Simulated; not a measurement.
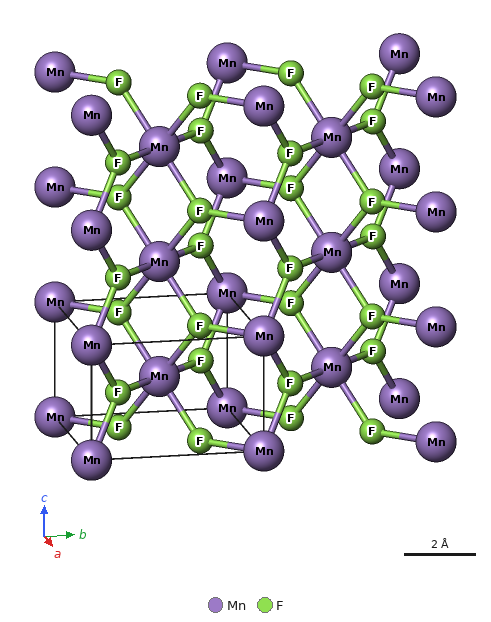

Fig. 1: The input geometry (ball-and-stick view of the cell of the calculation, repeated 1 × 2 × 3, seen slightly off an axis). Near neighbours in the crystal (not all of them lie inside the picture): Mn has 6 F at 2.15 to 2.17 Å; F has 3 Mn at 2.15 to 2.17 Å.

Run report: MnF$_{2}$, geometry relaxation (part 1 of 2)

MnF$_{2}$ (P4₂/mnm, 6 atoms in the cell), computed with DFT PBE+U, scalar-relativistic, plane waves, PAW, Ueff = 3.9 eV on Mn d, spin-polarised.

The structure derives from an entry of the Crystallography Open Database. Figures and captions count atoms from 1; the log counts them from 0 in places.

The input
```yaml
crystal:
  lattice:
    - [4.9805153958, 2.6e-09, 0.0]
    - [2.6e-09, 4.9805153958, 0.0]
    - [0.0, 0.0, 3.3582090137]
  atoms:
    - { symbol: Mn, position: [0.0, 0.0, 0.0], spin: 4.7 }
    - { symbol: Mn, position: [0.5, 0.5, 0.5], spin: -4.7 }
    - { symbol: F, position: [0.3050554734, 0.3050554734, 0.0] }
    - { symbol: F, position: [0.1949445259, 0.8050554741, 0.5] }
    - { symbol: F, position: [0.6949445266, 0.6949445266, 0.0] }
    - { symbol: F, position: [0.8050554741, 0.1949445259, 0.5] }
basis:
  ecutwfc: 420
  ecutrho_ratio: 4
kpoints:
  mp_grid: { grid: [4, 4, 6] }
hamiltonian:
  xc: pbe
  hubbard: { sites: [{ species: Mn, l: d, u_eff: 3.9 }] }
scf:
  occupations: { method: gaussian, width: 0.05 }
  lower_state_search: "off"
output:
  forces: true
  stress: true
  eigenvalues: true
  populations: true
magnetization:
  spin_polarized: true
relax:
  f_tol: 0.001
  max_steps: 40
checkpoint:
  read: start.run
  write: ck
  compress: false
  write_wavefunctions: false
  write_every: 100000
```

Run as:
```bash
dft run input.yaml --threads 8 --pin off --max-ram 22528MiB --backend cpu --events-out ev --progress --plain --runs-dir out
```

The program's output
```
Warning: checkpoint.read: spin seed differs: saved d37b1a4eeedf…, current a5232b24c5b4…; the loaded state replaces the seed-built initial guess (but the starting_ns of a DFT+U solve that opens without the state's occupation matrices), so the run may converge into the producing seed's basin, or, where the symmetry group that follows from this deck's starting moments and starting_ns does not hold the saved magnetisation, lose that magnetisation at its first build. Where atoms have moved since the state was saved, this difference can also decide whether moments are moved with them. A self-consistent run of this deck without the state starts from its starting moments and, under a DFT+U term, its starting_ns
Warning: output.stress: scf.convergence.dr2_threshold = 1e-9 eV (the default of a walk held to its f_tol) is looser than the 6e-10 eV advised for a printed stress (1e-10 eV for each atom of the cell: 6). What an SCF threshold leaves in a stress goes as its square root, and in the free energy as the threshold itself, and one threshold admits the most on a small cell: of the crystals measured, under no hybrid functional and no lock of the moments, on runs that ended without the residual-converged pass, on stresses that held no estimate of that error, the worst erred by over 100 MPa in a component at 1e-7 eV an atom and by under 5 at 1e-10. Every solve of this run answers to scf.convergence.dr2_threshold, and the tensor of one is reported: a single SCF on the reported geometry and on this run's grids (its basis.xc_grid and basis.ecutrho_ratio typed), with scf.convergence.dr2_threshold at 6e-10 eV or tighter, prints it and tightens no other solve. Else set scf.convergence.dr2_threshold to 6e-10 eV or tighter. The threshold is an SCF's pass mark: one that does not reach it within its budget of iterations ends unconverged, or closes short of it on a stop that the run arms, and scf.convergence.dr2_threshold's page says what that costs each kind of run
Mn: projections on atomic orbitals take those of the free atom [Ne] 3s2 3p6 3d5 4s2, of charge +0.00 (hamiltonian.pseudopotentials.projection_atoms); the dataset's partial waves leave at most 9.0e-7 of an orbital's norm unspanned inside its sphere
F: projections on atomic orbitals take those of the free atom [He] 2s2 2p5, of charge +0.00 (hamiltonian.pseudopotentials.projection_atoms); the dataset's partial waves leave at most 1.6e-8 of an orbital's norm unspanned inside its sphere
Engine: dft, x86_64-unknown-linux-gnu
Pseudopotentials: kind: paw
Pseudopotential: Mn, paw, valence charge 15, recommended cutoff 420 eV (normal), Mn.paw
Pseudopotential: F, paw, valence charge 7, recommended cutoff 420 eV (normal), F.paw
Functional definition: PBE
  parameter kappa = 0.804
  parameter beta = 0.06672455060314922
  exchange = pbe_x(kappa = kappa, mu = beta*pi^2/3)
  correlation = pbe_c(beta = beta)
Crystal: 6 atoms, lattice volume = 83.302 Å³
Basis set: ecut = 420 eV, 1623 PW (Γ), exchange–correlation on 72×72×48 points (8 copies of the dense FFT grid, shifted against one another)
Bands: 41, of which v1, the nominal top of the filled ones, is band 29 counted from 1 (28 counted from 0)
Symmetry: 8 space group operations
Space group: Cmmm (ITA 65), of the structure as read, at distance tolerance 4.4e-5 Å
Magnetic group: BNS 136.498 (UNI 1158), of the structure as read, at distance tolerance 4.4e-5 Å
k-points: 28 of 96
Non-local potential: Mn, projectors of the file, l = 0: 3, l = 1: 2, l = 2: 3, l = 3: 1
Non-local potential: F, projectors of the file, l = 0: 2, l = 1: 2, l = 2: 1
PAW form: soft (Blöchl's): semilocal exchange-correlation on the pseudo side does not see the compensation charge
PAW one-centre angular grid: Mn, 590 points (default); XC on 64 Gauss nodes
PAW one-centre angular grid: F, 110 points (default); XC on 64 Gauss nodes
Initial density: read from a saved state, or passed on in memory by an earlier SCF of this step, an earlier step, the calling program or the single point that the run made first
Starting moments: Σ|m| = 9.4 μB on 2 of 6 sites; this step starts from the density that it was given
Initial wavefunctions: pseudopotential atomic-orbital guess
Functional: x = pbe(κ = 0.804, μ = 0.2195149727645171), c = pbe(β = 0.06672455060314922)
iter 1 solved again at ethr=1.22e-7 eV; its pass at ethr=3.10e-3 eV (dr2=7.08e-5 eV) is discarded
SCF iter   1: F=—  HF=-11033.183446 eV  |F-HF|=—  |Δ(HF+E_count)|=         —  Δρ=1.88e-7 (↑1.88e-7 ↓1.57e-7)  dr2=3.48e-11  dr2_m=3.95e-12  M=0.000 μB ∫|m|=9.776 μB  β_m=0.30  ethr=1.22e-7  ⟨swp⟩=3.0  Hψ=14218  notcnv=0
eigensolver tolerance schedule: the retry pair's looser diagonalisation over-reported the residual by 2034396.27 of it (diagonalisation noise at an unbounded share of the residual, at the tolerance the schedule requests for it); recorded, not acted on — ethr = c·dr2/N_el stays at c = 1.0e-1
preconditioner: auto → Resta (q_TF=auto, 2.569 Å⁻¹)  ε∞=4.0  [insulator: Δε(μ)=3.635 eV  Ē_g=15.234 eV  σ=0.050 eV  W_gap=1.00  n_scr=22 (ndim 8)  ℏωp=26.4 eV  f_vac=0.175  D(μ)=0.00/eV (n_scr^D=0)  ε∞_Penn≈4.0]
spin=Collinear: Resta preconditioning applied to the charge; magnetization (m = ρ↑ − ρ↓) channel mixes plain (no charge-response kernel on spin).
SCF iter   2: F=-11033.183446 eV  HF=-11033.183446 eV  |F-HF|=1.09e-11  |Δ(HF+E_count)|=   1.67e-8  Δρ=5.91e-8 (↑5.91e-8 ↓5.76e-8)  dr2=1.67e-11  dr2_m=1.30e-13  M=0.000 μB ∫|m|=9.776 μB  ethr=1.00e-12  ⟨swp⟩=6.2  Hψ=7590  notcnv=0
SCF 1 converged in 2 iterations: F = -11033.183446 eV  dr2 = 1.67e-11
  greatest PAW one-centre occupation: 1.004 electrons in one spin orbital (limit 2), on the Mn atom at site 1 (counted from 0), in its partial waves of l = 1
relax step   1: F+E_penalty+E_count = -11033.18344630 eV  Δ(F+E_penalty+E_count) = +0.000e0 eV  max|allowed force component| = 1.943e-3 eV/Å  Δτ_max = 0.0000 Å  (2 SCF iters, dr2 threshold 1.00e-7 eV, accepted)
Initial density: handed on by an earlier stage of this run
Initial wavefunctions: those handed on with the density
iter 1 solved again at ethr=1.00e-12 eV; its pass at ethr=3.10e-3 eV (dr2=1.68e-11 eV) is discarded
SCF iter   1: F=—  HF=-11033.183446 eV  |F-HF|=—  |Δ(HF+E_count)|=         —  Δρ=5.89e-8 (↑5.89e-8 ↓5.74e-8)  dr2=1.68e-11  dr2_m=1.34e-13  M=0.000 μB ∫|m|=9.776 μB  β_m=0.30  ethr=1.00e-12  ⟨swp⟩=2.3  Hψ=6613  notcnv=0
spin=Collinear: Resta preconditioning applied to the charge; magnetization (m = ρ↑ − ρ↓) channel mixes plain (no charge-response kernel on spin).
SCF iter   2: F=-11033.183446 eV  HF=-11033.183446 eV  |F-HF|=7.28e-12  |Δ(HF+E_count)|=  3.64e-12  Δρ=4.29e-8 (↑4.29e-8 ↓4.14e-8)  dr2=1.05e-11  dr2_m=7.23e-14  M=0.000 μB ∫|m|=9.776 μB  ethr=1.00e-12  ⟨swp⟩=2.1  Hψ=4146  notcnv=0
SCF 2 converged in 2 iterations: F = -11033.183446 eV  dr2 = 1.05e-11
relax step   2: F+E_penalty+E_count = -11033.18344630 eV  Δ(F+E_penalty+E_count) = -9.277e-10 eV  max|allowed force component| = 1.943e-3 eV/Å  Δτ_max = 0.0000 Å  (2 SCF iters, accepted)
iter 1 solved again at ethr=1.22e-10 eV; its pass at ethr=3.10e-3 eV (dr2=7.08e-8 eV) is discarded
SCF iter   1: F=—  HF=-11033.183448 eV  |F-HF|=—  |Δ(HF+E_count)|=         —  Δρ=1.01e-5 (↑1.01e-5 ↓1.01e-5)  dr2=7.58e-8  dr2_m=4.38e-9  M=0.000 μB ∫|m|=9.776 μB  β_m=0.30  ethr=1.22e-10  ⟨swp⟩=2.0  Hψ=6615  notcnv=0
spin=Collinear: Resta preconditioning applied to the charge; magnetization (m = ρ↑ − ρ↓) channel mixes plain (no charge-response kernel on spin).
SCF iter   2: F=—  HF=-11033.183448 eV  |F-HF|=—  |Δ(HF+E_count)|=   1.59e-9  Δρ=7.07e-6 (↑7.07e-6 ↓7.07e-6)  dr2=3.57e-8  dr2_m=2.29e-9  M=0.000 μB ∫|m|=9.776 μB  β_m=0.63  ethr=1.22e-10  ⟨swp⟩=1.0  Hψ=2032  notcnv=0
SCF iter   3: F=-11033.183448 eV  HF=-11033.183448 eV  |F-HF|=8.91e-11  |Δ(HF+E_count)|=   4.22e-9  Δρ=6.33e-7 (↑6.33e-7 ↓6.33e-7)  dr2=3.94e-10  dr2_m=6.20e-11  M=0.000 μB ∫|m|=9.776 μB  ethr=1.72e-12  ⟨swp⟩=5.0  Hψ=8974  notcnv=0
SCF 3 converged in 3 iterations: F = -11033.183448 eV  dr2 = 3.94e-10
  greatest PAW one-centre occupation: 1.004 electrons in one spin orbital (limit 2), on the Mn atom at site 0 (counted from 0), in its partial waves of l = 1
relax step   3: F+E_penalty+E_count = -11033.18344752 eV  Δ(F+E_penalty+E_count) = -1.215e-6 eV  max|allowed force component| = 1.327e-3 eV/Å  Δτ_max = 0.0001 Å  (3 SCF iters, accepted)
SCF iter   1: F=—  HF=-11033.183449 eV  |F-HF|=—  |Δ(HF+E_count)|=         —  Δρ=2.20e-5 (↑2.20e-5 ↓2.20e-5)  dr2=3.57e-7  dr2_m=2.16e-8  M=0.000 μB ∫|m|=9.775 μB  β_m=0.30  ethr=6.08e-9  ⟨swp⟩=2.0  Hψ=4360  notcnv=0
preconditioner: auto → Resta (q_TF=auto, 2.569 Å⁻¹)  ε∞=4.0  [insulator: Δε(μ)=3.636 eV  Ē_g=15.234 eV  σ=0.050 eV  W_gap=1.00  n_scr=22 (ndim 8)  ℏωp=26.4 eV  f_vac=0.175  D(μ)=0.00/eV (n_scr^D=0)  ε∞_Penn≈4.0]
spin=Collinear: Resta preconditioning applied to the charge; magnetization (m = ρ↑ − ρ↓) channel mixes plain (no charge-response kernel on spin).
SCF iter   2: F=—  HF=-11033.183449 eV  |F-HF|=—  |Δ(HF+E_count)|=  9.82e-10  Δρ=1.54e-5 (↑1.54e-5 ↓1.54e-5)  dr2=1.66e-7  dr2_m=1.14e-8  M=0.000 μB ∫|m|=9.775 μB  β_m=0.63  ethr=6.15e-10  ⟨swp⟩=1.0  Hψ=2744  notcnv=0
SCF iter   3: F=—  HF=-11033.183449 eV  |F-HF|=—  |Δ(HF+E_count)|=   2.70e-8  Δρ=1.43e-6 (↑1.43e-6 ↓1.43e-6)  dr2=2.18e-9  dr2_m=3.41e-10  M=0.000 μB ∫|m|=9.775 μB  β_m=0.74  ethr=2.86e-10  ⟨swp⟩=2.0  Hψ=3144  notcnv=0
SCF iter   4: F=-11033.183449 eV  HF=-11033.183449 eV  |F-HF|=3.04e-10  |Δ(HF+E_count)|=   1.15e-9  Δρ=5.84e-7 (↑5.84e-7 ↓5.84e-7)  dr2=6.61e-10  dr2_m=4.49e-11  M=0.000 μB ∫|m|=9.775 μB  ethr=1.72e-12  ⟨swp⟩=6.7  Hψ=8320  notcnv=0
SCF 4 converged in 4 iterations: F = -11033.183449 eV  dr2 = 6.61e-10
relax step   4: F+E_penalty+E_count = -11033.18344861 eV  Δ(F+E_penalty+E_count) = -1.089e-6 eV  max|allowed force component| = 2.149e-5 eV/Å  Δτ_max = 0.0003 Å  (4 SCF iters, accepted)
```

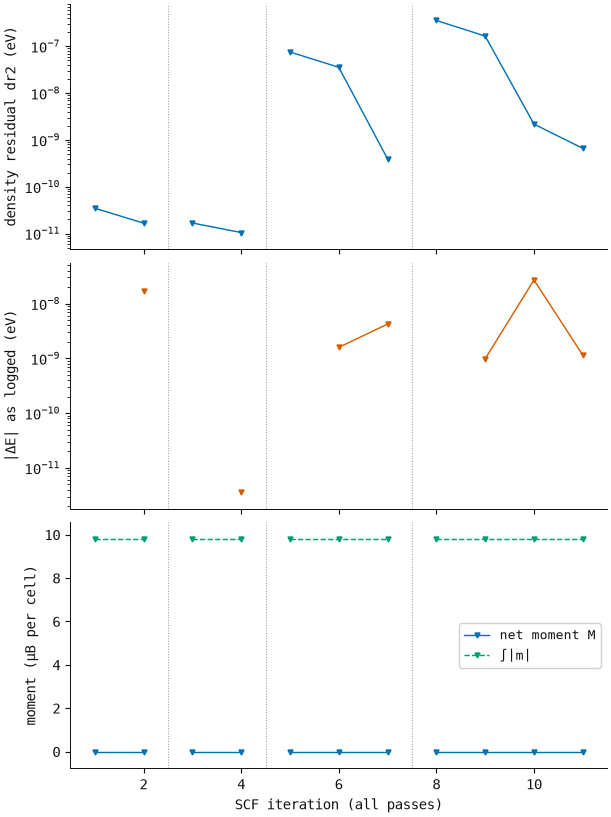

Fig. 2: Convergence of the self-consistent field: density residual dr2, size of the energy change and magnetic moment against the SCF iteration. The dotted lines part the SCF passes of the relaxation: geometry steps, rejected trials and re-solves on a re-selected basis. The passes take 2, 2, 3 and 4 iterations. The net moment stays at 0.0 μB per cell.

Run time: the PBE+U relaxation behind this (6 atoms in its input) took 8.1 s (wall time) on 8 threads of Intel Xeon Platinum 8259CL (Skylake/Cascade Lake), with a peak memory of 0.68 GiB. The host was shared with other jobs. The program was a development build.
